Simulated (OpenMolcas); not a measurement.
# GaSiH4OF (SMILES [F][GaH][O][SiH3]), step by step, part 3 of 3

OpenMolcas 26.06.

## Step 6: An energy scan at MC-PDFT[tPBE](2,2)/ANO-RCC-VDZP (DKH2, RICD fitting) (run 5)

The input, step5.input:

```
>>> COPY $CurrDir/step2.RasOrb $Project.RasOrb
>>> ForEach K in (1, 2, 3, 4, 5, 6, 7, 8, 9)
&GATEWAY
Coord=$CurrDir/point$K.xyz
Basis=ANO-RCC-VDZP
Group=NoSym
RICD
&SEWARD
&RASSCF
FileOrb=$Project.RasOrb
Spin=1
Nactel=2 0 0
Inactive=32
Ras2=2
OrbListing=Nothing
&MCPDFT
KSDFT=T:PBE
>>> EndDo
```

On the command line:

```console
export MOLCAS_MEM=1860
pymolcas step5.input > step5.log
```

Standard output:

```text
--- Start Module: gateway ---

                                              &GATEWAY

                       available to each process: 1.9 GB of memory, 1 thread

++    Symmetry information:
      ---------------------

                    Character Table for C1

                             E
                    a        1  x, y, xy, Rz, z, xz, Ry, yz, Rx, I
--

++    Basis set information:
      ----------------------

      Basis set label: F.ANO-RCC...3S2P1D.

      Electronic valence basis set:
      ------------------
      Associated Effective Charge   9.000000 au
      Associated Actual Charge      9.000000 au
      Nuclear Model: Point charge

      Shell  nPrim  nBasis  Cartesian Spherical Contaminant
         s      14       3        X
         p       9       2        X
         d       4       1                 X

      Basis set label: GA.ANO-RCC...5S4P2D.

      Electronic valence basis set:
      ------------------
      Associated Effective Charge  31.000000 au
      Associated Actual Charge     31.000000 au
      Nuclear Model: Point charge

      Shell  nPrim  nBasis  Cartesian Spherical Contaminant
         s      20       5        X
         p      17       4        X
         d      11       2                 X

      Basis set label: O.ANO-RCC...3S2P1D.

      Electronic valence basis set:
      ------------------
      Associated Effective Charge   8.000000 au
      Associated Actual Charge      8.000000 au
      Nuclear Model: Point charge

      Shell  nPrim  nBasis  Cartesian Spherical Contaminant
         s      14       3        X
         p       9       2        X
         d       4       1                 X

      Basis set label: SI.ANO-RCC...4S3P1D.

      Electronic valence basis set:
      ------------------
      Associated Effective Charge  14.000000 au
      Associated Actual Charge     14.000000 au
      Nuclear Model: Point charge

      Shell  nPrim  nBasis  Cartesian Spherical Contaminant
         s      17       4        X
         p      12       3        X
         d       5       1                 X

      Basis set label: H.ANO-RCC...2S1P.

      Electronic valence basis set:
      ------------------
      Associated Effective Charge   1.000000 au
      Associated Actual Charge      1.000000 au
      Nuclear Model: Point charge

      Shell  nPrim  nBasis  Cartesian Spherical Contaminant
         s       8       2        X
         p       4       1        X
--

++    Molecular structure info:
      -------------------------

                    ************************************************
                    **** Cartesian Coordinates / bohr, angstrom ****
                    ************************************************

     Center  Label                x              y              z                     x              y              z
        1      F1               1.840525       2.925982       3.367815              0.973964       1.548363       1.782171
        2      GA2              2.722649       2.450149       0.214429              1.440764       1.296563       0.113471
        3      O3               0.829711       0.191170      -1.337981              0.439064       0.101163      -0.708029
[... 4 lines of this table left out ...]
        8      H8              -3.818071      -0.127437       0.084605             -2.020436      -0.067437       0.044771

                    ***************************************
                    *    InterNuclear Distances / bohr    *
                    ***************************************

               1 F1            2 GA2           3 O3            4 SI4           5 H5            6 H6
    1 F1       0.000000
    2 GA2      3.308837        0.000000
    3 O3       5.535834        3.331093        0.000000
    4 SI4      7.000615        6.006258        3.097448        0.000000
    5 H5       5.188656        2.613492        5.286129        8.288064        0.000000
    6 H6       9.658546        8.092819        4.780182        2.806420        9.968645        0.000000
    7 H7       7.223278        7.034522        4.871039        2.810905        9.421310        4.575189
    8 H8       7.219595        7.031488        4.871051        2.810949        9.418186        4.575000

               7 H7            8 H8
    7 H7       0.000000
    8 H8       4.568364        0.000000

                    *******************************************
                    *    InterNuclear Distances / angstrom    *
                    *******************************************

               1 F1            2 GA2           3 O3            4 SI4           5 H5            6 H6
    1 F1       0.000000
    2 GA2      1.750961        0.000000
    3 O3       2.929437        1.762738        0.000000
    4 SI4      3.704566        3.178375        1.639099        0.000000
    5 H5       2.745718        1.383000        2.797299        4.385854        0.000000
    6 H6       5.111082        4.282535        2.529563        1.485094        5.275180        0.000000
    7 H7       3.822394        3.722509        2.577643        1.487467        4.985543        2.421086
    8 H8       3.820445        3.720903        2.577649        1.487490        4.983890        2.420986

               7 H7            8 H8
    7 H7       0.000000
    8 H8       2.417474        0.000000

[... 153 lines left out ...]
      Convergence after 10 iterations
[... 12 lines left out ...]
      conf/sym  11     Coeff  Weight
[... 14 lines left out ...]
      RASSCF energy for state  1                  -2408.63668878
[... 42 lines left out ...]
      Dipole Moment (debye):
[... 125 lines left out ...]
      Wave function energy weight                0.00
[... 279 lines left out ...]
      Nuclear repulsion energy =  350.54018312
[... 90 lines left out ...]
      printout of CI-coefficients larger than  0.05 for root  1
[... 9 lines left out ...]
      *                                                    Final results                                                     *
[... 19 lines left out ...]
::    RASSCF root number  1 Total energy:  -2408.64631748
[... 99 lines left out ...]
      Spin density orbitals for root   1 are written to the SPDORB.1 file
[... 117 lines left out ...]
      Total MCPDFT energy for state   1                                 -2411.05827410
[... 297 lines left out ...]
      Convergence after  8 iterations
[... 12 lines left out ...]
      conf/sym  11     Coeff  Weight
[... 14 lines left out ...]
      RASSCF energy for state  1                  -2408.64147719
[... 42 lines left out ...]
      Dipole Moment (debye):
[... 126 lines left out ...]
      Wave function energy weight                0.00
[... 279 lines left out ...]
      Nuclear repulsion energy =  347.94617024
[... 90 lines left out ...]
      printout of CI-coefficients larger than  0.05 for root  1
[... 9 lines left out ...]
      *                                                    Final results                                                     *
[... 19 lines left out ...]
::    RASSCF root number  1 Total energy:  -2408.62210661
[... 99 lines left out ...]
      Spin density orbitals for root   1 are written to the SPDORB.1 file
[... 117 lines left out ...]
      Total MCPDFT energy for state   1                                 -2411.03099791
[... 297 lines left out ...]
      Convergence after  8 iterations
[... 12 lines left out ...]
      conf/sym  11     Coeff  Weight
[... 14 lines left out ...]
      RASSCF energy for state  1                  -2408.59135356
[... 42 lines left out ...]
      Dipole Moment (debye):
[... 125 lines left out ...]
      Wave function energy weight                0.00
[... 279 lines left out ...]
      Nuclear repulsion energy =  345.02848559
[... 90 lines left out ...]
      printout of CI-coefficients larger than  0.05 for root  1
[... 9 lines left out ...]
      *                                                    Final results                                                     *
[... 19 lines left out ...]
::    RASSCF root number  1 Total energy:  -2408.55985228
[... 99 lines left out ...]
      Spin density orbitals for root   1 are written to the SPDORB.1 file
[... 117 lines left out ...]
      Total MCPDFT energy for state   1                                 -2410.96298182
[... 297 lines left out ...]
      Convergence after  9 iterations
[... 12 lines left out ...]
      conf/sym  11     Coeff  Weight
[... 14 lines left out ...]
      RASSCF energy for state  1                  -2408.53820104
[... 42 lines left out ...]
      Dipole Moment (debye):
[... 126 lines left out ...]
      Wave function energy weight                0.00
[... 279 lines left out ...]
      Nuclear repulsion energy =  342.46784125
[... 90 lines left out ...]
      printout of CI-coefficients larger than  0.05 for root  1
[... 9 lines left out ...]
      *                                                    Final results                                                     *
[... 19 lines left out ...]
::    RASSCF root number  1 Total energy:  -2408.52809336
[... 100 lines left out ...]
      Spin density orbitals for root   1 are written to the SPDORB.1 file
[... 117 lines left out ...]
      Total MCPDFT energy for state   1                                 -2410.92573190
[... 297 lines left out ...]
      Convergence after  8 iterations
[... 12 lines left out ...]
      conf/sym  11     Coeff  Weight
[... 14 lines left out ...]
      RASSCF energy for state  1                  -2408.52554493
[... 42 lines left out ...]
      Dipole Moment (debye):
[... 43 lines left out ...]
      NBO located      0.992 non-bonded electrons on atom GA2
      NBO located      0.997 non-bonded electrons on atom GA2
      NBO located      0.997 non-bonded electrons on atom GA2
      NBO located      0.997 non-bonded electrons on atom GA2
      NBO located      0.998 non-bonded electrons on atom GA2
      NBO located      0.998 non-bonded electrons on atom GA2
      NBO located      0.998 non-bonded electrons on atom GA2
      NBO located      0.999 non-bonded electrons on atom GA2
      NBO located      1.000 non-bonded electrons on atom GA2
      NBO located      1.000 non-bonded electrons on atom GA2
      NBO located      1.000 non-bonded electrons on atom GA2
      NBO located      1.000 non-bonded electrons on atom GA2
      NBO located      1.000 non-bonded electrons on atom GA2
      NBO located      1.000 non-bonded electrons on atom O3
      NBO located      0.912 non-bonded electrons on atom O3
      NBO located      0.960 non-bonded electrons on atom SI4
      NBO located      0.998 non-bonded electrons on atom SI4
      NBO located      1.000 non-bonded electrons on atom SI4
      NBO located      1.000 non-bonded electrons on atom SI4
      NBO located      1.000 non-bonded electrons on atom SI4
      The remaining    9.165 electrons are to be considered as diffuse
--

--

      Average orbitals are written to the RASORB file
      Natural orbitals for root   1 are written to the RASORB.1 file
      Spin density orbitals for root   1 are written to the SPDORB.1 file

--- Stop Module: rasscf /rc=_RC_ALL_IS_WELL_ ---
--- Module rasscf spent 4 seconds ---

--- Start Module: mcpdft ---

                                              &MCPDFT

                       available to each process: 1.9 GB of memory, 1 thread

 ###############################################################################
 ###    WARNING: Deprecation warning: KSDF should be replaced                ###
 ###    with FUNC keyword                                                    ###
 ###############################################################################

++    Wave function specifications:
      -----------------------------

      Number of closed shell electrons          64
      Number of electrons in active shells       2
      Max number of holes in RAS1 space          0
      Max nr of electrons in RAS3 space          0
      Number of inactive orbitals               32
      Number of active orbitals                  2
      Number of secondary orbitals              59
      Spin quantum number                      0.0
      State symmetry                             1
      Number of CSFs                             3
      Number of RASSCF root(s) available         1
--

++    Orbital specifications:
      -----------------------

      Symmetry species                           1
                                                 a
      Frozen orbitals                            0
      Inactive orbitals                         32
      Active orbitals                            2
      RAS1 orbitals                              0
      RAS2 orbitals                              2
      RAS3 orbitals                              0
      Secondary orbitals                        59
      Deleted orbitals                           0
      Number of basis functions                 93
--

++    MCPDFT specifications:
      ----------------------

      Cholesky decomposition                     On
      Type of calculation                        MC-PDFT
      On-Top Functional                          T:PBE
      Exchange scaling factor                    1.00
      Correlation scaling factor                 1.00
      Wave function energy weight                0.00
--

      Numerical integration parameters
      --------------------------------
      Radial quadrature type:                         MHL
      Size of radial grid:                            75
      Lebedev angular grid:                           29
      Angular grid pruned with the crowding factor:  3.00E+00
                                 and fading factor:  6.00E+00
      Screening threshold for integral computation:   1.00E-11
      Radial quadrature accuracy:                     1.00E-25
      Maximum batch size:                             128
      AO values are stored on disk

++    DFT functional specifications:
      ------------------------------
      Using Libxc version: 6.2.2
      Please cite the following reference:
      S. Lehtola, C. Steigemann, M. J.T. Oliveira, and M. A.L. Marques.,  SoftwareX 7, 1–5 (2018) doi:10.1016/j.softx.2017.11.002

      * Perdew, Burke & Ernzerhof
        - J. P. Perdew, K. Burke, and M. Ernzerhof.,  Phys. Rev. Lett. 77, 3865 (1996) doi:10.1103/PhysRevLett.77.3865
        - J. P. Perdew, K. Burke, and M. Ernzerhof.,  Phys. Rev. Lett. 78, 1396 (1997) doi:10.1103/PhysRevLett.78.1396
      * Perdew, Burke & Ernzerhof
        - J. P. Perdew, K. Burke, and M. Ernzerhof.,  Phys. Rev. Lett. 77, 3865 (1996) doi:10.1103/PhysRevLett.77.3865
        - J. P. Perdew, K. Burke, and M. Ernzerhof.,  Phys. Rev. Lett. 78, 1396 (1997) doi:10.1103/PhysRevLett.78.1396
--
   File JOBOLD not found -- use JOBIPH.
      The MO-coefficients are taken from the file:
      JOBIPH
 Reference MC-SCF energies taken from JOBIPH

++    MC-PDFT RESULTS, STATE 0001
      ---------------------------

      MCSCF reference energy                                            -2408.52554493

      Integrated total density:                                                 66.000
      Integrated alpha density before functional transformation:                33.000
      Integrated  beta density before functional transformation:                33.000
      Integrated alpha density  after functional transformation:                33.984
      Integrated  beta density  after functional transformation:                32.016
      Integrated alpha tau     before functional transformation:                 0.000
      Integrated  beta tau     before functional transformation:                 0.000
      Integrated alpha tau      after functional transformation:                 0.000
      Integrated  beta tau      after functional transformation:                 0.000
      NOTE:
      Densities after transformation are intermediate quantities
      and should not be interpreted as real spin densities

      Exchange energy scaling factor                                          1.000000
      Correlation energy scaling factor                                       1.000000

      Integrated alpha exchange energy                                      -57.692067
      Integrated beta  exchange energy                                      -56.980783
      Integrated  correlation   energy                                       -2.665435

      Nuclear Repulsion energy                                            341.13587786
      CASSCF contribution energy                                        -2293.58545909
      On-top energy                                                      -117.33828459

      Total MCPDFT energy for state   1                                 -2410.92374367
--

::    MCPDFT root number  1 Total energy:  -2410.92374367

--- Stop Module: mcpdft /rc=_RC_ALL_IS_WELL_ ---
--- Module mcpdft spent 2 seconds ---

>>> END FOREACH

.##################.
.# Happy landing! #.
.##################.

    Timing: Wall=143.57 User=131.62 System=9.57
```

It took 2.4 min on 1 thread of Intel Xeon Platinum 8259CL at 2.50GHz (Skylake/Cascade Lake), shared host; peak memory 0.24 GiB.

The scan, from its lowest point:

```
H5–Ga2 (Å)  energy (kJ/mol)
     1.383             18.8
     1.537              0.0
     1.690             16.7
     1.921             71.6
     2.228            158.1
     2.612            250.2
     3.073            317.3
     3.688            348.0
     4.610            353.2
```

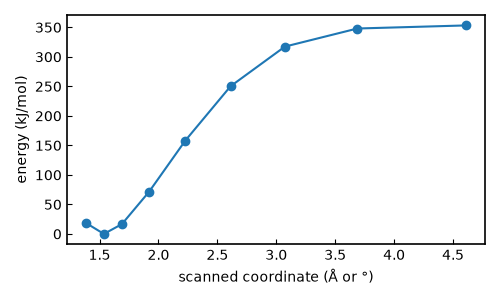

Energy along the scan.

## Step 7: Results

This closing draws on all 3 parts.

| quantity | value |
| --- | --- |
| run 1, HF/ANO-RCC-MB: total energy | -2408.34148 Eh |
| run 1, HF/ANO-RCC-MB: dipole moment | 1.40 D |
| run 1, HF/ANO-RCC-MB: HOMO energy | -12.47 eV |
| run 1, HF/ANO-RCC-MB: LUMO energy | 1.72 eV |
| run 1, HF/ANO-RCC-MB: HOMO–LUMO gap | 14.19 eV |
| run 2, CASSCF(2,2)/ANO-RCC-VDZP: total energy | -2408.64632 Eh |
| run 2, CASSCF(2,2)/ANO-RCC-VDZP: dipole moment (CASSCF density) | 2.37 D |
| run 3, CASPT2(2,2)/ANO-RCC-VDZP: lowest energy of the scan | -2409.40307 Eh |
| run 4, SC-NEVPT2(2,2)/ANO-RCC-VDZP: lowest energy of the scan | -2409.39702 Eh |
| run 5, MC-PDFT[tPBE](2,2)/ANO-RCC-VDZP: lowest energy of the scan | -2411.05827 Eh |

Mulliken charges (run 1, HF/ANO-RCC-MB) run from -0.92 on O3 to +1.19 on Ga2. Mulliken charges (run 2, CASSCF(2,2)/ANO-RCC-VDZP) run from -1.11 on O3 to +1.59 on Ga2; they depend strongly on the basis.
